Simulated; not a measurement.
# Charge state −1 of La_Mg in MgO (Fm-3m), part 2 of 2

How does the lattice of MgO (Fm-3m) respond to La_Mg at charge −1, and which states lie at the filling edge? The model is a cell of 54 host atoms with 1 Mg taken out and 1 La put in.

Plane-wave PAW DFT, r2SCAN; relaxation and single points of a defect supercell at fixed charge in a uniform background.

So far: Starting point; Relaxation, r2SCAN.

## 2. Relaxation, r2SCAN (continued)

Level of this step: plane-wave PAW DFT, r2SCAN; relaxation of all atoms of a defect supercell at fixed charge in a uniform background; PAW set soft_1.

Relaxation path:

```
step  energy less that of the first step (eV)  largest force component (eV/Å)
   1                                   0.0000                          6.6575
   2                                  -4.6294                          2.2051
   3                                  -4.9279                          2.0786
   4                                  -5.3302                          0.3052
   5                                  -5.3551                          0.1117
   6                                  -5.3624                          0.0611
   7                                  -5.3650                          0.0368
   8                                  -5.3659                          0.0250
   9                                  -5.3665                          0.0240
  10                                  -5.3669                          0.0272
  11                                  -5.3671                          0.0107
  12                                  -5.3671                          0.0107
```

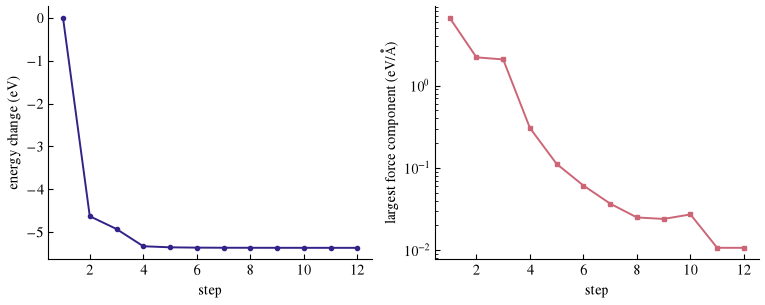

Energy and largest force along the relaxation.

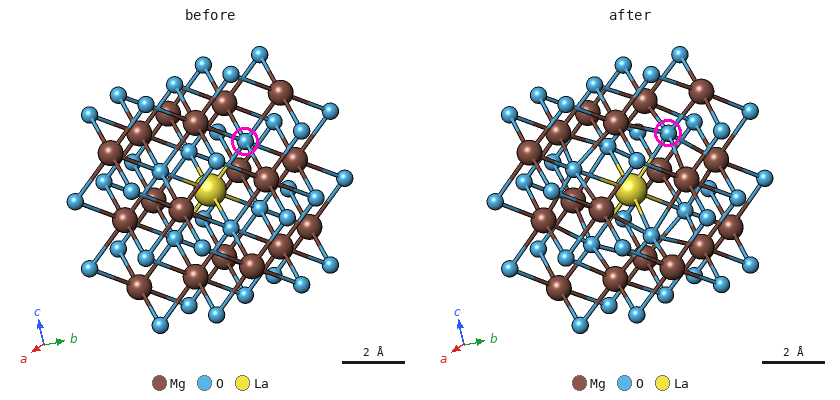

Before and after: the atoms that start within 5 Å of the centre. O34, which moves most, is ringed if it is among them.

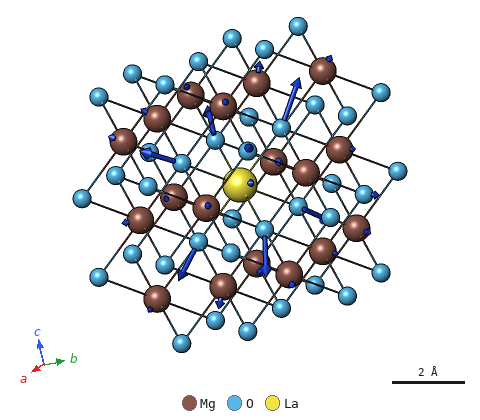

Displacements in the relaxation from the typed sites near the centre, exaggerated, the mean shift taken out; the longest in the cell stands for 0.28 Å.

The atoms that moved most (Å, from the sites as typed, ahead of the random displacement, the mean shift of all atoms taken out):

```
atom      dx      dy      dz  length
 O34   0.246  -0.004  -0.135   0.281
 O50  -0.135  -0.004   0.245   0.280
 O32  -0.027  -0.247  -0.026   0.250
 O46  -0.033   0.245  -0.033   0.249
 O44  -0.215   0.005   0.061   0.223
 O28   0.060   0.005  -0.214   0.223
Mg35   0.051   0.000  -0.057   0.076
Mg13  -0.057   0.000   0.051   0.076
```

The largest force component ends at 0.0107 eV/Å, within the tolerance of 0.02 eV/Å. The energy fell by 5.37 eV, counted from the randomly displaced start.

Neighbours of La51 at the end:

```
atom  distance (Å)
 O50         2.325
 O34         2.325
 O28         2.349
 O44         2.349
 O32         2.352
 O46         2.352
Mg39         2.942
Mg53         2.983
Mg21         2.984
Mg15         2.984
Mg37         2.984
Mg49         3.043
Mg33         3.043
```

## 3. Single point

Defect states can disperse in a cell of this size, so the energy is taken again at a 2×2×2 shifted mesh, on the relaxed structure. This run also reports how far each state near the gap is spread, and the spin density at the nuclei.

The sampling is now a 2×2×2 shifted mesh.

qm1_M2.point/input.yaml reads:

```yaml
crystal:
  checkpoint: "../qm1_M2.relax.run"
  host: checkpoint
total_charge: -1
basis:
  ecutwfc: 500
  xc_grid: 2
hamiltonian:
  xc: r2scan
  pseudopotentials: { kind: paw, paw: { folder: soft_1 } }
kpoints:
  mp_grid: { grid: [2, 2, 2], shift: [0.5, 0.5, 0.5] }
magnetization:
  spin_polarized: true
  initial_magnetization: 2
  spin_locking: { lock_magnetization: hard }
scf:
  occupations: { method: fermi_dirac, width: 0.01 }
  max_iter: 80
output:
  forces: true
  eigenvalues: true
  charged_corrections:
    epsilon: 3.24
    static_epsilon: 10.37
    defect_position: [0.666667, 0.666667, 0.333333]
  eigenstates: { localisation: true }
  populations: true
  efg: {}
checkpoint:
  read: "../qm1_M2.relax.run"
  write: "../qm1_M2.point.run"
  compress: false
  write_wavefunctions: false
  write_every: 100000
```

Started as:

```console
$ dft run input.yaml --threads 4 --pin off --max-ram 7536MiB --backend cpu --events-out ev --progress --plain --runs-dir out
```

Numbers of over 12 decimals in the logs are rounded to 6 here.

The program printed:

```text
[...]
crystal.checkpoint: the structure is that of <dir>, a `relax` run, at its step 12: its result, under r2scan at a charge of -1 e; 54 atoms read, 0 with a starting moment; crystal.structure_sha256 for this input is
La: projections on atomic orbitals take those of the free atom [Kr 4d10] 4f0 5s2 5p6 5d1 6s2, of charge +0.00 (hamiltonian.pseudopotentials.projection_atoms); the dataset's partial waves leave at most 1.9e-5 of an orbital's norm unspanned inside its sphere
La: output.efg is read without spin–orbit coupling, which moves field gradients at and beside such atoms by some per cent and up to a factor of two; PAW files take it under magnetization.noncollinear and magnetization.spin_orbit
[...]
Crystal: 54 atoms, lattice volume = 502.776 Å³
Basis set: ecut = 500 eV, 12675 PW (Γ), exchange–correlation on 144×144×144 points (8 copies of the dense FFT grid, shifted against one another)
Bands: 272, of which v1, the nominal top of the filled ones, is band 217 counted from 1 (216 counted from 0)
Symmetry: 1 space group operations
[...]
k-points: 4 of 8 (time reversal used)
[...]
Stability of the state it starts from, as read at its close in the collinear treatment: not read, because the mixer in use, unlike msr1, does not test its closes by its own steps (another_mixer); its run was given moments
Starting moments: Σ|m| = 2 μB on 54 of 54 sites; this step starts from the density that it was given
[...]
SCF iter  12: F=-71772.404396 eV  HF=-71772.404396 eV  |F-HF|=1.00e-8  |Δ(HF+E_count)|=   8.22e-9  Δρ=1.45e-6 (↑1.45e-6 ↓1.45e-6)  dr2=2.23e-8  dr2_τ=4.79e-10  dr2_m=5.88e-10  M=2.000 μB ∫|m|=2.074 μB  ethr=2.24e-11  ⟨swp⟩=3.6  Hψ=5565  notcnv=0
SCF 1 converged in 12 iterations: F = -71772.404396 eV  dr2 = 2.23e-8
[...]
this state was not tested for a lower state beside it, because the mixer in use, unlike msr1, does not test its closes by its own steps (another_mixer; see scf.mixing.algorithm and scf.lower_state_search)
SCF converged after 12 iterations
Magnetization: 2.0000 μB (218.0000 up, 216.0000 down)
Absolute magnetization: 2.0724 μB (∫|ρ↑−ρ↓|, with the PAW one-centre terms)
[...]
Per-site moments (μB) at R_I (Å): [(0.000532551, 0.786299), (0.00266506, 0.856779), (0.00187627, 0.856344), [... 51 left out ...]
Free energy (F): -71772.404396 eV
[...]
Internal energy: -71772.404395 eV  (E = F + TS)
E sigma→0 (E₀):  -71772.404396 eV
Entropy (-TS):   -0.000000 eV (-0.000 meV/atom)
Fermi energy:    14.510060 (↑ 14.691541, ↓ 11.547943) eV
[...]
--- Forces (eV/Å), atoms counted from 1 ---
  atom   1  Mg    -0.01023848    -0.00089520    -0.15759878
  atom   2  O     -0.00923300     0.00858594     0.00913745
  [... 18 atoms left out ...]
  atom  21  Mg    -0.13444270     0.20715052     0.03989600
  [... 6 atoms left out ...]
  atom  28  O      0.10704705    -0.02635785    -0.59712636
  [... 3 atoms left out ...]
  atom  32  O     -0.01913588    -0.26546526    -0.02072996
  [... 1 atom left out ...]
  atom  34  O      0.70789319     0.01457450    -0.21653701
  [... 2 atoms left out ...]
  atom  37  Mg     0.04256502     0.21078035    -0.13509776
  [... 1 atom left out ...]
  atom  39  Mg    -0.27198613    -0.00957625    -0.27128103
  [... 4 atoms left out ...]
  atom  44  O     -0.59340252    -0.02511258     0.10520576
  [... 1 atom left out ...]
  atom  46  O      0.00087178     0.28994803    -0.00099703
  [... 3 atoms left out ...]
  atom  50  O     -0.21551559     0.01440251     0.70929866
  atom  51  La    -0.05816867     0.01775895    -0.05699921
  [... 3 atoms left out ...]
  max |Σ_I F_I| component: 7.62e-3 eV/Å
--- PAW observables at the nuclei: V_zz in 10²¹ V/m², potentials from the cell's mean, atoms counted from 1 ---
  [... 40 lines on atoms farther from the defect left out ...]
  atom  21  Mg V_zz =    +0.421048   η = 0.8640   by run symmetry: allowed
            electrostatic potential = -1106.292685 V   contact ρ = 7811.780369 e/Å³   contact ρ_s (e/Å³): all electrons +0.321833, valence +0.318138
  [... 12 lines on atoms farther from the defect left out ...]
  atom  28  O  V_zz =    -3.784448   η = 0.1189   by run symmetry: allowed
[...]
atom  32  O  V_zz =    -3.669013   η = 0.7522   by run symmetry: allowed
[...]
atom  34  O  V_zz =    -3.643151   η = 0.2801   by run symmetry: allowed
[...]
atom  37  Mg V_zz =    +0.420354   η = 0.8661   by run symmetry: allowed
[...]
atom  39  Mg V_zz =    +0.364518   η = 0.2197   by run symmetry: allowed
[...]
atom  44  O  V_zz =    -3.780626   η = 0.1171   by run symmetry: allowed
[...]
atom  46  O  V_zz =    -3.646950   η = 0.7582   by run symmetry: allowed
[...]
atom  50  O  V_zz =    -3.649439   η = 0.2831   by run symmetry: allowed
[...]
atom  51  La V_zz =    +2.681563   η = 0.0178   by run symmetry: allowed
[...]
--- Charged-cell corrections in eV (Makov–Payne, q = -1.000 e, ε = 3.240 of the electrons, 10.370 with the ions) ---
[...]
E_corr1          = +0.807157  (monopole, q²α_M/2εL)
  F Makov-Payne    = n/a  (the rows are of the electrons' constant alone; dft place-levels tells what screens the charge)
[...]
--- Band table (eV; the first three rows and the last of 8) ---
[...]
[... further k-points left out ...]
--- Löwdin populations: 54 sites ---
  site symbol       q [e]    m [muB]
     0     Mg      8.4353     0.0022
     1      O      7.4311     0.0035
  [... 18 atoms left out ...]
    20     Mg      8.4290     0.0123
  [... 6 atoms left out ...]
    27      O      7.2272     0.0335
  [... 3 atoms left out ...]
    31      O      7.2281     0.0362
  [... 1 atom left out ...]
    33      O      7.2175     0.0535
  [... 2 atoms left out ...]
    36     Mg      8.4289     0.0122
  [... 1 atom left out ...]
    38     Mg      8.4443     0.0306
  [... 4 atoms left out ...]
    43      O      7.2273     0.0336
  [... 1 atom left out ...]
    45      O      7.2279     0.0363
  [... 3 atoms left out ...]
    49      O      7.2172     0.0534
    50     La     11.6681     1.3105
  [... 3 atoms left out ...]
  spilling = 0.008533 (of n_electrons = 434.000000)
```

The job ended after 3.2 min (4 threads of Arm Neoverse V1, shared host; peak memory 4 GiB).

In the SCF lines HF is the Harris–Foulkes energy and dr2 the Hartree energy of the density residual, in eV; the loop may stop once dr2 is under the threshold and the program's other checks hold. Hψ counts applications of the Hamiltonian.

Under r2SCAN at a 2×2×2 shifted mesh the largest force component on this structure is 0.71 eV/Å, so it isn't at rest in these settings.

From eigenstates.tsv, first k-point; energies on the run's zero. The participation number counts the atoms that a state is spread over, of 54; bands count from 0.

```
spin  band  energy (eV)  occupation  participation  largest share on  share
down   210        7.970        1.00           15.7               O18   0.11
down   211        8.111        1.00           12.7               O46   0.14
down   212        8.115        1.00           24.3               O50   0.07
down   213        8.190        1.00           22.1               O34   0.10
down   214        8.392        1.00           11.2               O32   0.18
down   215        8.565        1.00            8.4               O50   0.19
down   216       14.462        0.00           52.9                O6   0.02
down   217       15.575        0.00            5.5              La51   0.40
down   218       15.910        0.00            6.4              La51   0.36
down   219       16.013        0.00            6.5              La51   0.37
down   220       16.292        0.00           12.6              La51   0.26
  up   212        8.080        1.00           25.3               O32   0.07
  up   213        8.135        1.00           23.8               O50   0.08
  up   214        8.333        1.00           11.0               O32   0.18
  up   215        8.515        1.00            8.7               O50   0.19
  up   216       14.146        1.00           29.8              La51   0.11
  up   217       14.342        1.00            6.2              La51   0.37
  up   218       14.818        0.00           11.7              La51   0.26
  up   219       15.320        0.00            5.3              La51   0.41
  up   220       15.850        0.00            3.0              La51   0.57
  up   221       16.200        0.00           13.2              La51   0.25
  up   222       16.457        0.00           14.0              La51   0.24
```

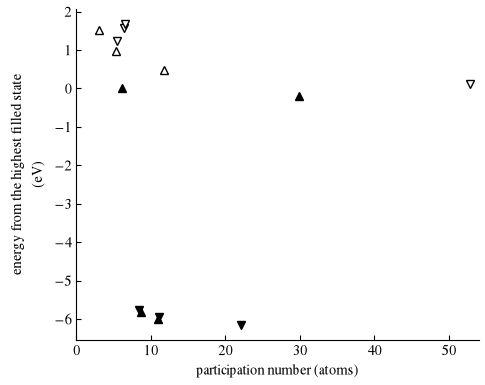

States next to the filling edge at the first k-point: energy against spread. Filled marks are occupied, open marks empty; triangles up and down are the spins.

Under r2SCAN at the first k-point of a 2×2×2 shifted mesh, the highest filled state is spin up, spread over 6 of 54 atoms, and the lowest empty one, 0.12 eV above it, is spin down, spread over 53 of 54 atoms.

Valence electrons by atom (Löwdin), nearest atoms first, with the excess over far atoms of the same element, which can also hold differences between inequivalent host sites (the log counts sites from 0):

```
atom  distance from the centre (Å)  electrons  excess
La51                          0.04     11.668       -
 O28                          2.32      7.227  -0.205
 O44                          2.32      7.227  -0.205
 O32                          2.35      7.228  -0.204
 O50                          2.35      7.217  -0.215
 O34                          2.35      7.217  -0.214
 O46                          2.35      7.228  -0.204
Mg39                          2.98      8.444   0.004
```

The largest moments in the atoms' spheres: La51 0.23, O34 0.06, O50 0.06, O46 0.04, O32 0.04, O44 0.03 μB.

Isotropic hyperfine couplings from the contact spin densities (Fermi contact term with core polarisation, no dipolar part), the largest:

```
atom  isotope  distance from the centre (Å)  contact spin density (e/Å³)  A (MHz)
La51    139La                          0.04                         1.19     55.9
 O52      17O                          3.70                         1.09    -49.0
 O20      17O                          3.69                         1.08    -48.5
 O34      17O                          2.35                        0.597    -26.8
 O50      17O                          2.35                        0.596    -26.8
Mg39     25Mg                          2.98                         1.15    -23.3
 O32      17O                          2.35                        0.453    -20.3
 O46      17O                          2.35                        0.451    -20.3
 O26      17O                          3.65                        0.434    -19.5
 O40      17O                          3.65                        0.407    -18.3
```

From the caveats of place-levels on the r2SCAN run of this state at a 2×2×2 shifted mesh, each cut to its opening words:

- charge −1 (2 μB): how wide its charge is, is not read beside other atoms or cores, and a band state would take no correction
- charge −1 (2 μB): a band-filling correction moves a carrier to the host's band edge, which changes its energy by -0.934 eV
- charge −1 (2 μB): its alignment with the host at atomic sites is doubtful: the cell is too small to show whether the defect's potential has decayed: take a larger one
- charge −1 (2 μB): the host's ions (past the first shell or, of a walk that freed a part, those that it held) aren't shown at rest: they stand up to 0.076 Å off their sites, 1.19 [...]
- charge −1 (2 μB): its moments are held at its close (magnetization.spin_locking), by a field of 0.048 eV a Bohr magneton, and its energy and levels are of the state that this [...]
- charge −1 (2 μB): flagged: stability check not made

## 4. Outcome

| Quantity | Value |
| --- | --- |
| charge | −1 |
| total moment | 2.00 μB, locked in the input |
| energy gained in the first finished relaxation of this state as set up | 5.37 eV, from the randomly displaced start |
| largest displacement from the ideal sites | 0.28 Å |
| neighbours of La51 | O 2.32, O 2.32, O 2.35, O 2.35, O 2.35, O 2.35 Å |
| move of La51 off its site | 0.04 Å |
| highest filled state at the first k-point | spin up, spread over 6 of 54 atoms |
| lowest empty state at the first k-point | 0.12 eV above it, spin down, spread over 53 of 54 atoms |

At charge −1 the cell relaxes by 5.37 eV from its start (a figure that depends in part on that start) in its first finished relaxation; after the last one (r2SCAN) atoms stand up to 0.28 Å from the ideal sites; at the first k-point the highest filled state is spread over 6 of 54 atoms and the lowest empty one lies 0.12 eV above it. place-levels (r2SCAN) holds charge −1 at 2 μB (lowest) and 0 μB (0.77 eV over the lowest), and puts (0/−1) at 6.18 eV (with band filling) above the valence top, with a gap of 5.68 eV. The energy fell by 5.367 eV from the randomly displaced start; against the sites as typed, O34 ends farthest off, by 0.28 Å, once the mean shift is taken out. Against a neutral run at the same places, place-levels reads the difference in charge as wide (1.62 Å where it is widest against the cell, wide from 1.26 Å); the carrier so read can be that of either run. Under r2SCAN at a 2×2×2 shifted mesh, the place-levels run that reads this state adds a band-filling term of -0.93 eV, which it does where it finds carriers beyond a band edge of the host. What this leaves open: the images are only 8.9 Å apart; r2SCAN makes the gap too small and tends to spread out bound carriers; spin–orbit coupling, which can matter with heavy atoms, is left out; force components of up to 0.71 eV/Å remain in a run at the final settings.

[Logs are printed without paths, hosts, clocks, repeated set-up lines and the standing remarks that a program may print on its own settings, such as how far it seeks lower states.]

[Hosts, paths, dates, database ids (printed as entryN), source tags and the programs' standing remarks are cut or masked in the printed files.]

[A defect's name tells the site on which it was built; relaxed atoms can leave that site.]

[For some hosts the program warned that the k-mesh of the response run may be too coarse for force constants and the static dielectric constant; such warnings are not shown here.]
